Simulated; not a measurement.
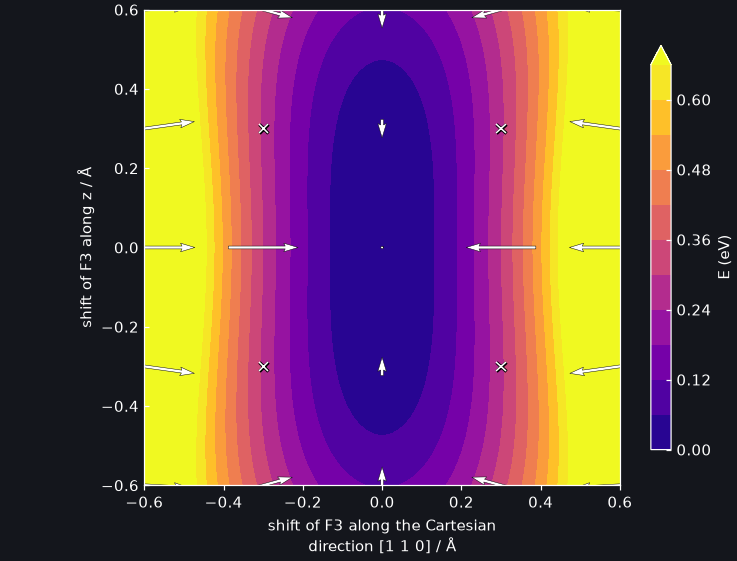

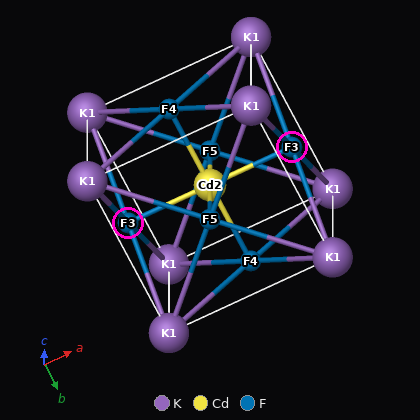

Energy landscape of KCdF₃ (Pm-3m, No. 221; 5 atoms in the cell). Atom F3 is moved over a plane while all other atoms and the cell stay fixed (its periodic images move with it) (x, y and z along the cube axes). First axis: shift of F3 along the Cartesian direction [1 1 0]. Second axis: shift of F3 along z. The grid has 5 × 5 points; 8 points were computed and 13 follow by symmetry. At 4 points there is no value. Points are written as (first, second). Energies are in eV per cell, from the lowest grid point. The reference cell is the one listed in the database, not relaxed at this level. Method: DFT PBE, scalar-relativistic, plane waves, PAW. Settings: cutoff 420 eV, k-mesh 6×6×6, gaussian smearing 0.05 eV, no spin polarisation.

Drawn: filled contours, crosses at grid points without a value, arrows along the force (downhill), their lengths compressed, one colour for all values above the top of the scale. Between grid points the surface is interpolated. The second picture is the structure at the lowest point

Question: Describe this landscape.

Answer: The lowest grid point is at (0.0 Å, 0.0 Å). The highest grid point, (−0.6 Å, 0.0 Å), lies 1.31 eV above the lowest.
